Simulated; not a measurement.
**AlClFH₃Si: single points with varied inputs**

How do the results and run time of AlClFH₃Si respond when the settings are drawn wide?

The runs use an electronic-structure code, Gaussian basis; the settings change from run to run.

## 1. The relaxed structure

The structure was relaxed beforehand with PBE0-D4 in a triple-zeta def2 set.

SMILES `[F][Al]([SiH3])[Cl]`, 7 atoms, charge 0, spin multiplicity 1.

Atoms are counted from 1 here; the program's logs count them from 0.

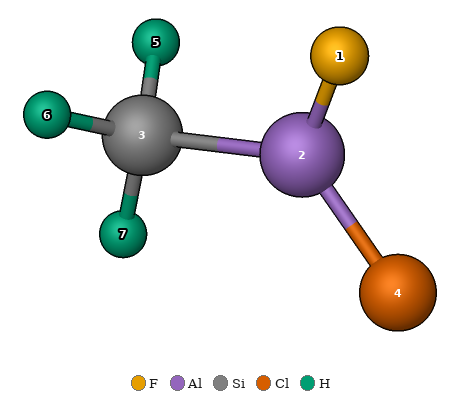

The geometry (fluorine amber, aluminium purple, silicon grey, chlorine orange, hydrogen teal); atoms are numbered from 1 in the order of the file.

As a file:

```xyz
7

F    -0.45684   -2.43411    0.80922
Al   -0.77962   -1.07699   -0.06255
Si    0.70723    0.84176    0.08840
Cl   -2.48915   -1.11831   -1.26143
H     2.07517    0.45321   -0.34974
H     0.78192    1.31134    1.49836
H     0.22258    1.95520   -0.76806
```

## 2. wB97M-V/aug-cc-pVTZ

This run has charge +1, multiplicity 2, restricted open-shell orbitals, the search for lower states set to full.

The input, in.yaml:

```yaml
crystal:
  periodic: [false, false, false]
  atoms:
    - {symbol: F, position_ang: [-0.456842, -2.434109, 0.809218]}
    - {symbol: Al, position_ang: [-0.779617, -1.076985, -0.062551]}
    - {symbol: Si, position_ang: [0.707232, 0.841758, 0.088398]}
    - {symbol: Cl, position_ang: [-2.489154, -1.118314, -1.261425]}
    - {symbol: H, position_ang: [2.075173, 0.453210, -0.349736]}
    - {symbol: H, position_ang: [0.781923, 1.311338, 1.498361]}
    - {symbol: H, position_ang: [0.222583, 1.955203, -0.768065]}
basis:
  gaussian: {orbitals: aug-cc-pVTZ}
total_charge: 1
magnetization: {spin_polarized: false, initial_magnetization: 1}
hamiltonian: {xc: {name: wB97M-V}}
scf: {lower_state_search: full}
```

Run with:

```
> dft run in.yaml --threads 2 --pin off --events-out ev --progress --plain --max-ram 32768MiB --backend cpu
```

Standard output:

```text
Functional definition: wB97M-V
  name "wB97M-V"
  cite "Mardirossian & Head-Gordon, J. Chem. Phys. 144, 214110 (2016) doi:10.1063/1.4952647"
  cite "Becke, J. Chem. Phys. 107, 8554 (1997) doi:10.1063/1.475007"
  cite "Vydrov & Van Voorhis, J. Chem. Phys. 133, 244103 (2010) doi:10.1063/1.3521275"
  # Of w^i u^j: cxij and so on, Table III.
  parameter omega = 0.3/bohr
  parameter cx = 0.15
  parameter cx01 = 1.007
  parameter cx10 = 0.259
  parameter css00 = 0.443
  parameter css04 = -1.437
  parameter css10 = -4.535
  parameter css20 = -3.390
  parameter css43 = 4.278
  parameter cos00 = 1.000
  parameter cos10 = 1.358
  parameter cos20 = 2.924
  parameter cos21 = -8.812
  parameter cos60 = -1.390
  parameter cos61 = 9.142
  parameter b = 6.0
  parameter c = 0.01
  gx(w, u) = 1 - cx + cx01*u + cx10*w
  gss(w, u) = css00 + css04*u^4 + css10*w + css20*w^2 + css43*w^4*u^3
  gos(w, u) = cos00 + cos10*w + (cos20 + cos21*u)*w^2 + (cos60 + cos61*u)*w^6
  exchange = spin_sum(e_x_unif_sr(omega)*gx(b97_w, b97_u_x)) + cx*exact_x_sr(omega) + exact_x_lr(omega)
  correlation = spin_sum(e_c_pw_mod_same_spin*gss(b97_w, b97_u_same))
      + integral(e_c_pw_mod_opposite_spin*gos(b97_w_opposite, b97_u_opposite)) + vv10(b, c)
1440 factors; their error is unknown
456 factors; integrals over basis functions are off by at most 3.6e-5 eV
mean field evaluation 1: about -29748.6865 eV, gradient 6.7e1 eV
mean field evaluation 2: about -29724.0628 eV, gradient 1.2e2 eV
mean field evaluation 4: about -29755.6660 eV, gradient 1.0e1 eV
mean field evaluation 8: about -29755.9376 eV, gradient 2.6e-1 eV
mean field evaluation 16: about -29755.9717 eV, gradient 6.0e-4 eV
mean field evaluation 32: about -29754.7951 eV, gradient 1.1e1 eV
mean field evaluation 64: about -29633.8930 eV, gradient 2.0e2 eV
mean field evaluation 96: about -29755.9717 eV, gradient 6.0e-3 eV
mean field evaluation 128: about -29640.9986 eV, gradient 2.1e2 eV
mean field evaluation 160: about -29755.4554 eV, gradient 9.8e0 eV
mean field evaluation 192: about -29755.9374 eV, gradient 1.7e-1 eV
mean field evaluation 224: about -29755.9717 eV, gradient 6.4e-4 eV
mean field evaluation 256: about -29381.6097 eV, gradient 2.2e2 eV
mean field -29755.97167692 eV, -1093.5117898048 hartree, gradient 7.4e-5 eV, S^2 0.750000; 13 other end points of the search recorded, 0 dependent functions left out
reference -29755.97174259 eV, -1093.5117922180 hartree; 28, 27 occupied and 237, 238 virtual orbitals, 1440 factors
Total energy: -29755.97174259 eV, -1093.5117922180 hartree
```

Wall time 4.6 min (2 threads, shared host); peak memory 1.5 GiB.

## 3. SVWN5/def2-SVPD

Options: atoms shaken by 0.03 Å.

The input, in.yaml:

```yaml
crystal:
  periodic: [false, false, false]
  atoms:
    - {symbol: F, position_ang: [-0.442366, -2.423887, 0.825452]}
    - {symbol: Al, position_ang: [-0.758207, -1.077163, -0.027011]}
    - {symbol: Si, position_ang: [0.634084, 0.832354, 0.081674]}
    - {symbol: Cl, position_ang: [-2.513482, -1.125714, -1.318833]}
    - {symbol: H, position_ang: [2.083895, 0.432949, -0.319206]}
    - {symbol: H, position_ang: [0.741166, 1.334447, 1.485745]}
    - {symbol: H, position_ang: [0.207212, 1.916176, -0.801185]}
basis:
  gaussian: {orbitals: def2-SVPD}
hamiltonian: {xc: {name: SVWN5}}
```

Launched as before.

Standard output:

```text
Functional definition: SVWN5
  name "SVWN5"
  cite "Dirac, Proc. Camb. Phil. Soc. 26, 376 (1930) doi:10.1017/S0305004100016108"
  cite "Slater, Phys. Rev. 81, 385 (1951) doi:10.1103/PhysRev.81.385"
  cite "Vosko, Wilk & Nusair, Can. J. Phys. 58, 1200 (1980) doi:10.1139/p80-159"
  exchange = slater_x
  correlation = vwn5_c
1110 factors; their error is unknown
mean field evaluation 1: about -29634.7251 eV, gradient 4.2e1 eV
mean field evaluation 2: about -29617.8841 eV, gradient 1.1e2 eV
mean field evaluation 4: about -29638.1159 eV, gradient 5.5e0 eV
mean field evaluation 8: about -29638.1966 eV, gradient 1.2e-1 eV
mean field evaluation 16: about -29638.1486 eV, gradient 6.3e-5 eV
mean field -29638.14862176 eV, -1089.1818723910 hartree, gradient 6.3e-5 eV, S^2 0.000000; 0 other end points of the search recorded, 0 dependent functions left out
reference -29638.14867115 eV, -1089.1818742060 hartree; 28, 28 occupied and 94, 94 virtual orbitals, 1110 factors
Total energy: -29638.14867115 eV, -1089.1818742060 hartree
```

Wall time 1.2 s (2 threads, shared host).

## 4. CAM-B3LYP/6-31G*

Options: atoms shaken by 0.08 Å, density fitting with cc-pVTZ-jkfit, finite nuclei, the search for lower states set to off.

The input, in.yaml:

```yaml
crystal:
  periodic: [false, false, false]
  atoms:
    - {symbol: F, position_ang: [-0.392014, -2.350329, 0.672289]}
    - {symbol: Al, position_ang: [-0.774672, -1.183243, -0.038570]}
    - {symbol: Si, position_ang: [0.596098, 0.835692, 0.001850]}
    - {symbol: Cl, position_ang: [-2.531165, -0.976519, -1.368050]}
    - {symbol: H, position_ang: [2.172724, 0.476212, -0.381675]}
    - {symbol: H, position_ang: [0.878997, 1.194147, 1.615862]}
    - {symbol: H, position_ang: [0.197337, 1.916439, -0.773480]}
basis:
  gaussian: {orbitals: "6-31G*", fitting: {mean_field: cc-pVTZ-jkfit}, nuclear_model: gaussian}
hamiltonian: {xc: {name: CAM-B3LYP}}
scf: {lower_state_search: off}
output: {forces: true}
```

Launched as before.

Standard output:

```text
Functional definition: CAM-B3LYP
  name "CAM-B3LYP"
  cite "Yanai, Tew & Handy, Chem. Phys. Lett. 393, 51 (2004) doi:10.1016/j.cplett.2004.06.011"
  cite "Iikura, Tsuneda, Yanai & Hirao, J. Chem. Phys. 115, 3540 (2001) doi:10.1063/1.1383587"
  cite "Becke, Phys. Rev. A 38, 3098 (1988) doi:10.1103/PhysRevA.38.3098"
  cite "Lee, Yang & Parr, Phys. Rev. B 37, 785 (1988) doi:10.1103/PhysRevB.37.785"
  cite "Vosko, Wilk & Nusair, Can. J. Phys. 58, 1200 (1980) doi:10.1139/p80-159"
  parameter alpha = 0.19
  parameter beta = 0.46
  parameter omega = 0.33/bohr
  parameter ac = 0.81
  # Exact exchange under (alpha + beta erf(omega r))/r, Becke's under what is left of 1/r.
  exchange = (1 - alpha - beta)*b88_x + beta*b88_x_sr(omega) + alpha*exact_x + beta*exact_x_lr(omega)
  correlation = (1 - ac)*vwn5_c + ac*lyp_c
these checks for a lower state are left out or cut short: stability, starts, cluster_reference, orbital_swaps, neighbouring_geometries, increment
532 factors; integrals over basis functions are off by at most 1.6e-1 eV
532 factors; integrals over basis functions are off by at most 9.8e-7 eV
mean field evaluation 1: about -29760.7270 eV, gradient 3.8e1 eV
mean field evaluation 2: about -29759.9011 eV, gradient 4.8e1 eV
mean field evaluation 4: about -29763.2009 eV, gradient 1.1e0 eV
mean field evaluation 8: about -29763.2021 eV, gradient 6.5e-3 eV
mean field -29763.20212425 eV, -1093.7775038433 hartree, gradient 2.2e-6 eV, S^2 0.000000; 0 other end points of the search recorded, 0 dependent functions left out
the calculation of the forces begins
reference -29763.20225906 eV, -1093.7775087975 hartree; 28, 28 occupied and 50, 50 virtual orbitals, 532 factors
Total energy: -29763.20225906 eV, -1093.7775087975 hartree
Atom 0 at    -0.392014    -2.350329     0.672289 Å, force     3.329148   -11.231491     6.681221 eV/Å
Atom 1 at    -0.774672    -1.183243    -0.038570 Å, force    -4.274588    11.816679    -7.753098 eV/Å
Atom 2 at     0.596098     0.835692     0.001850 Å, force     3.479244    -2.043205     3.161455 eV/Å
Atom 3 at    -2.531165    -0.976519    -1.368050 Å, force     0.969834    -0.405641     0.903822 eV/Å
Atom 4 at     2.172724     0.476212    -0.381675 Å, force    -2.124690     0.375955     0.235843 eV/Å
Atom 5 at     0.878997     1.194147     1.615862 Å, force    -0.669395    -0.213076    -2.197824 eV/Å
Atom 6 at     0.197337     1.916439    -0.773480 Å, force    -0.709554     1.700779    -1.031419 eV/Å
Dipole moment:     0.165927     0.009683     0.164259 e Å
Checks for a lower state left out: stability, starts, cluster_reference, orbital_swaps, neighbouring_geometries, increment
```

Wall time 1.5 s (2 threads, shared host).

Largest force 14.765 eV/Å, dipole 1.12 D.

## 5. SPW92/x2c-TZVPPall

This run has atoms shaken by 0.15 Å, a point charge of 0.50 e beside it.

The input, in.yaml:

```yaml
crystal:
  periodic: [false, false, false]
  atoms:
    - {symbol: F, position_ang: [-0.448125, -2.432374, 0.554436]}
    - {symbol: Al, position_ang: [-0.670536, -0.888781, -0.090329]}
    - {symbol: Si, position_ang: [0.832719, 0.893949, 0.136321]}
    - {symbol: Cl, position_ang: [-2.483516, -0.979789, -1.306327]}
    - {symbol: H, position_ang: [2.188828, 0.363887, -0.394829]}
    - {symbol: H, position_ang: [0.913459, 1.027206, 1.604727]}
    - {symbol: H, position_ang: [0.066671, 1.986415, -0.677610]}
basis:
  gaussian: {orbitals: x2c-TZVPPall, point_charges: [{charge: 0.50, position_ang: [5.265, 0.546, -0.990]}]}
hamiltonian: {xc: {name: SPW92}}
output: {forces: true}
```

The command is unchanged.

Standard output:

```text
Functional definition: SPW92
  name "SPW92"
  cite "Dirac, Proc. Camb. Phil. Soc. 26, 376 (1930) doi:10.1017/S0305004100016108"
  cite "Slater, Phys. Rev. 81, 385 (1951) doi:10.1103/PhysRev.81.385"
  cite "Perdew & Wang, Phys. Rev. B 45, 13244 (1992) doi:10.1103/PhysRevB.45.13244"
  exchange = slater_x
  correlation = pw_c
1199 factors; their error is unknown
mean field evaluation 1: about -29715.0156 eV, gradient 4.4e1 eV
mean field evaluation 2: about -29694.5471 eV, gradient 1.2e2 eV
mean field evaluation 4: about -29718.4542 eV, gradient 6.4e0 eV
mean field evaluation 8: about -29718.5268 eV, gradient 2.1e-1 eV
mean field evaluation 16: about -29718.5063 eV, gradient 1.9e-4 eV
mean field -29718.50632541 eV, -1092.1349635316 hartree, gradient 2.8e-5 eV, S^2 0.000000; 0 other end points of the search recorded, 0 dependent functions left out
the calculation of the forces begins
reference -29718.50636837 eV, -1092.1349651106 hartree; 28, 28 occupied and 171, 171 virtual orbitals, 1199 factors
Total energy: -29718.50636837 eV, -1092.1349651106 hartree
Relativity: scalar
Atom 0 at    -0.448125    -2.432374     0.554436 Å, force     0.115169     1.130897    -0.237130 eV/Å
Atom 1 at    -0.670536    -0.888781    -0.090329 Å, force    -1.624070    -2.113054    -0.628804 eV/Å
Atom 2 at     0.832719     0.893949     0.136321 Å, force    -0.071483     0.091211    -0.847663 eV/Å
Atom 3 at    -2.483516    -0.979789    -1.306327 Å, force     1.156147     0.329957     0.734842 eV/Å
Atom 4 at     2.188828     0.363887    -0.394829 Å, force    -0.646173     0.555570     0.132995 eV/Å
Atom 5 at     0.913459     1.027206     1.604727 Å, force     0.139315     0.434976     0.223570 eV/Å
Atom 6 at     0.066671     1.986415    -0.677610 Å, force     0.930089    -0.424045     0.621400 eV/Å
Dipole moment:     0.208025     0.547414     0.143747 e Å
```

Wall time 3.5 s (2 threads, shared host).

Largest force 2.738 eV/Å, dipole 2.90 D.

## 6. RPA/def2-mTZVPP

This run has multiplicity 3, atoms shaken by 0.03 Å.

The input, in.yaml:

```yaml
crystal:
  periodic: [false, false, false]
  atoms:
    - {symbol: F, position_ang: [-0.477686, -2.456291, 0.785431]}
    - {symbol: Al, position_ang: [-0.804340, -1.088135, -0.072353]}
    - {symbol: Si, position_ang: [0.713408, 0.790105, 0.024985]}
    - {symbol: Cl, position_ang: [-2.492930, -1.148522, -1.274860]}
    - {symbol: H, position_ang: [2.080399, 0.533238, -0.279205]}
    - {symbol: H, position_ang: [0.755185, 1.271142, 1.470040]}
    - {symbol: H, position_ang: [0.223233, 1.984429, -0.764644]}
basis:
  gaussian: {orbitals: def2-mTZVPP}
magnetization: {spin_polarized: true, initial_magnetization: 2}
hamiltonian: {xc: {name: PBE}}
correlation: {method: rpa}
```

Same command.

Standard output:

```text
Functional definition: PBE
  name "PBE"
  cite "Perdew, Burke & Ernzerhof, Phys. Rev. Lett. 77, 3865 (1996) doi:10.1103/PhysRevLett.77.3865"
  parent pbe
  parameter kappa = 0.804
  parameter beta = 0.06672455060314922
  exchange = pbe_x(kappa = kappa, mu = beta*pi^2/3)
  correlation = pbe_c(beta = beta)
1041 factors; integrals over basis functions are off by at most 1.5e-3 eV
mean field evaluation 1: about -29744.7269 eV, gradient 3.1e1 eV
mean field evaluation 2: about -29744.7267 eV, gradient 3.1e1 eV
mean field evaluation 4: about -29746.8702 eV, gradient 1.1e1 eV
mean field evaluation 8: about -29748.0597 eV, gradient 1.1e0 eV
mean field evaluation 16: about -29748.0690 eV, gradient 1.3e-3 eV
mean field evaluation 32: about -29740.6610 eV, gradient 1.8e1 eV
mean field evaluation 64: about -29736.7463 eV, gradient 1.9e1 eV
mean field evaluation 96: about -29748.0644 eV, gradient 2.9e-1 eV
mean field -29748.06895924 eV, -1093.2213702868 hartree, gradient 4.8e-6 eV, S^2 2.002617; 6 other end points of the search recorded, 0 dependent functions left out
16 core orbitals not correlated: weight in the atoms' cores, before any rotation towards them, 1.000 or more for the frozen orbitals, at most 0.000 for the correlated occupied ones
reference -29701.40844405 eV, -1091.5066279811 hartree; 13, 11 occupied and 86, 88 virtual orbitals, 1041 factors
Total energy: -29725.59775705 eV, -1092.3955688379 hartree
```

Wall time 14 s (2 threads, shared host).

⟨S²⟩ 2.003.

## 7. wB97M-V/cc-pVDZ

This run has the search for lower states set to off.

The input, in.yaml:

```yaml
crystal:
  periodic: [false, false, false]
  atoms:
    - {symbol: F, position_ang: [-0.456842, -2.434109, 0.809218]}
    - {symbol: Al, position_ang: [-0.779617, -1.076985, -0.062551]}
    - {symbol: Si, position_ang: [0.707232, 0.841758, 0.088398]}
    - {symbol: Cl, position_ang: [-2.489154, -1.118314, -1.261425]}
    - {symbol: H, position_ang: [2.075173, 0.453210, -0.349736]}
    - {symbol: H, position_ang: [0.781923, 1.311338, 1.498361]}
    - {symbol: H, position_ang: [0.222583, 1.955203, -0.768065]}
basis:
  gaussian: {orbitals: cc-pVDZ}
hamiltonian: {xc: {name: wB97M-V}}
scf: {lower_state_search: off}
output: {forces: true}
```

Same command.

Standard output:

```text
Functional definition: wB97M-V
  name "wB97M-V"
  cite "Mardirossian & Head-Gordon, J. Chem. Phys. 144, 214110 (2016) doi:10.1063/1.4952647"
  cite "Becke, J. Chem. Phys. 107, 8554 (1997) doi:10.1063/1.475007"
  cite "Vydrov & Van Voorhis, J. Chem. Phys. 133, 244103 (2010) doi:10.1063/1.3521275"
  # Of w^i u^j: cxij and so on, Table III.
  parameter omega = 0.3/bohr
  parameter cx = 0.15
  parameter cx01 = 1.007
  parameter cx10 = 0.259
  parameter css00 = 0.443
  parameter css04 = -1.437
  parameter css10 = -4.535
  parameter css20 = -3.390
  parameter css43 = 4.278
  parameter cos00 = 1.000
  parameter cos10 = 1.358
  parameter cos20 = 2.924
  parameter cos21 = -8.812
  parameter cos60 = -1.390
  parameter cos61 = 9.142
  parameter b = 6.0
  parameter c = 0.01
  gx(w, u) = 1 - cx + cx01*u + cx10*w
  gss(w, u) = css00 + css04*u^4 + css10*w + css20*w^2 + css43*w^4*u^3
  gos(w, u) = cos00 + cos10*w + (cos20 + cos21*u)*w^2 + (cos60 + cos61*u)*w^6
  exchange = spin_sum(e_x_unif_sr(omega)*gx(b97_w, b97_u_x)) + cx*exact_x_sr(omega) + exact_x_lr(omega)
  correlation = spin_sum(e_c_pw_mod_same_spin*gss(b97_w, b97_u_same))
      + integral(e_c_pw_mod_opposite_spin*gos(b97_w_opposite, b97_u_opposite)) + vv10(b, c)
these checks for a lower state are left out or cut short: stability, starts, cluster_reference, orbital_swaps, neighbouring_geometries, increment
814 factors; integrals over basis functions are off by at most 1.1e-3 eV
251 factors; integrals over basis functions are off by at most 9.0e-6 eV
mean field evaluation 1: about -29761.7118 eV, gradient 3.5e1 eV
mean field evaluation 2: about -29761.4362 eV, gradient 4.3e1 eV
mean field evaluation 4: about -29764.1929 eV, gradient 1.1e0 eV
mean field evaluation 8: about -29764.2557 eV, gradient 4.9e-2 eV
mean field evaluation 16: about -29764.2557 eV, gradient 3.1e-5 eV
mean field -29764.25573557 eV, -1093.8162233450 hartree, gradient 6.1e-6 eV, S^2 0.000000; 0 other end points of the search recorded, 0 dependent functions left out
the calculation of the forces begins
reference -29764.25578752 eV, -1093.8162252543 hartree; 28, 28 occupied and 55, 55 virtual orbitals, 814 factors
Total energy: -29764.25578752 eV, -1093.8162252543 hartree
Atom 0 at    -0.456842    -2.434109     0.809218 Å, force     0.273623    -1.182723     0.754355 eV/Å
Atom 1 at    -0.779617    -1.076985    -0.062551 Å, force     0.236034     1.288801    -0.441369 eV/Å
Atom 2 at     0.707232     0.841758     0.088398 Å, force    -0.103030    -0.127471    -0.012697 eV/Å
Atom 3 at    -2.489154    -1.118314    -1.261425 Å, force    -0.435951    -0.013844    -0.304116 eV/Å
Atom 4 at     2.075173     0.453210    -0.349736 Å, force     0.066048    -0.030357    -0.020786 eV/Å
Atom 5 at     0.781923     1.311338     1.498361 Å, force    -0.000557     0.013588     0.074159 eV/Å
Atom 6 at     0.222583     1.955203    -0.768065 Å, force    -0.036168     0.052007    -0.049546 eV/Å
Dipole moment:     0.185032     0.298780    -0.009167 e Å
Checks for a lower state left out: stability, starts, cluster_reference, orbital_swaps, neighbouring_geometries, increment
```

Wall time 5.5 s (2 threads, shared host).

Largest force 1.429 eV/Å, dipole 1.69 D.

## 8. PBE0/def2-SVPD

Options: atoms shaken by 0.03 Å, a grid of angular degree 47, D4 dispersion.

The input, in.yaml:

```yaml
crystal:
  periodic: [false, false, false]
  atoms:
    - {symbol: F, position_ang: [-0.475109, -2.463382, 0.828775]}
    - {symbol: Al, position_ang: [-0.736698, -1.067368, -0.087766]}
    - {symbol: Si, position_ang: [0.698278, 0.837197, 0.100755]}
    - {symbol: Cl, position_ang: [-2.480402, -1.098043, -1.288310]}
    - {symbol: H, position_ang: [2.009145, 0.471410, -0.322664]}
    - {symbol: H, position_ang: [0.822862, 1.280266, 1.495795]}
    - {symbol: H, position_ang: [0.170211, 1.948074, -0.725648]}
basis:
  gaussian: {orbitals: def2-SVPD, final_grid: {core_spheres: 20, valence_spheres: 16, degree: 47}}
hamiltonian: {xc: {name: PBE0}, dispersion: d4}
```

Launched as before.

Standard output:

```text
Functional definition: PBE0
  name "PBE0"
  cite "Adamo & Barone, J. Chem. Phys. 110, 6158 (1999) doi:10.1063/1.478522"
  cite "Perdew, Burke & Ernzerhof, Phys. Rev. Lett. 77, 3865 (1996) doi:10.1103/PhysRevLett.77.3865"
  parent pbe
  parameter a = 0.25
  parameter kappa = 0.804
  parameter beta = 0.06672455060314922
  exchange = (1 - a)*pbe_x(kappa = kappa, mu = beta*pi^2/3) + a*exact_x
  correlation = pbe_c(beta = beta)
1153 factors; their error is unknown
mean field evaluation 1: about -29740.4739 eV, gradient 3.8e1 eV
mean field evaluation 2: about -29735.0049 eV, gradient 7.1e1 eV
mean field evaluation 4: about -29743.1356 eV, gradient 1.9e0 eV
mean field evaluation 8: about -29743.3676 eV, gradient 2.1e-2 eV
mean field -29743.36757817 eV, -1093.0485977192 hartree, gradient 5.3e-5 eV, S^2 0.000000; 0 other end points of the search recorded, 0 dependent functions left out
reference -29743.36761777 eV, -1093.0485991742 hartree; 28, 28 occupied and 94, 94 virtual orbitals, 1153 factors
Total energy: -29743.49338717 eV, -1093.0532211146 hartree
```

It took 3.4 s on 2 threads, shared host.

(Part 1 of 2 ends here.)
